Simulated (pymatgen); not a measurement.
# CrI₂: X-ray and neutron lines compared

CrI₂ (space group C2/m, No. 12), a = 7.871 Å, b = 3.947 Å, c = 8.096 Å and β = 115.4° (computed by DFT). The two patterns below are simulations from the same structure, for Cu Kα radiation (1.5418 Å) and neutrons of 1.494 Å (without magnetic scattering). The axis d doesn’t depend on the wavelength, so lines of the same planes stand at the same place.

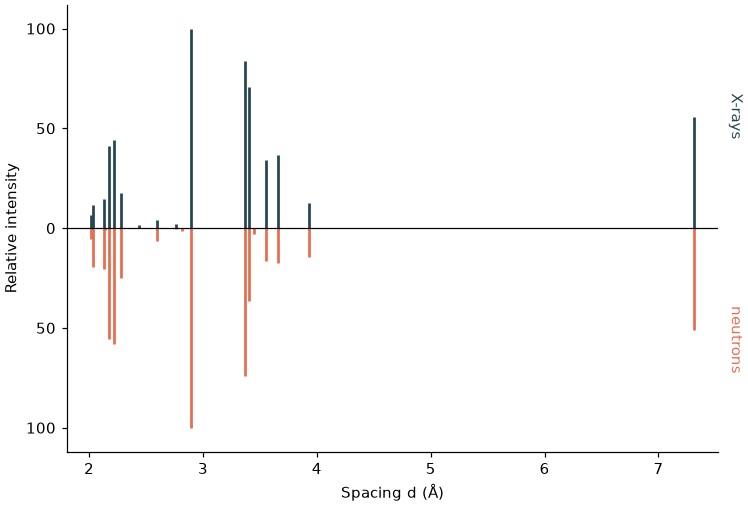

(111), at d = 2.897 Å, is the strongest line with both in the range shown. (111̄) goes from 71 % with X-rays to 36 % with neutrons. X-rays scatter from electrons, so I with 53 of them outweighs Cr with 24, and the atoms' scattering falls off towards small d. Neutrons scatter from nuclei, without such a fall-off, and with scattering lengths that have nothing to do with the number of electrons: 5.3 fm for I and 3.6 fm for Cr. The X-ray pattern was computed with B factors of 1.1 to 1.3 Å², the neutron pattern with B factors of 0.8 to 1.1 Å². Both patterns are scaled to their strongest line in the range shown; lines under about 0.5 % are missing. The structure is taken as given: this run doesn't tell whether it is the form that the compound takes at room conditions.

Measured cost of the runs behind these results (pymatgen, CrI2), all on 1 thread of Arm Neoverse V2, shared host:

| run | wall time |
| --- | --- |
| X-ray powder pattern | 1.2 s |
| neutron powder pattern | 1.2 s |
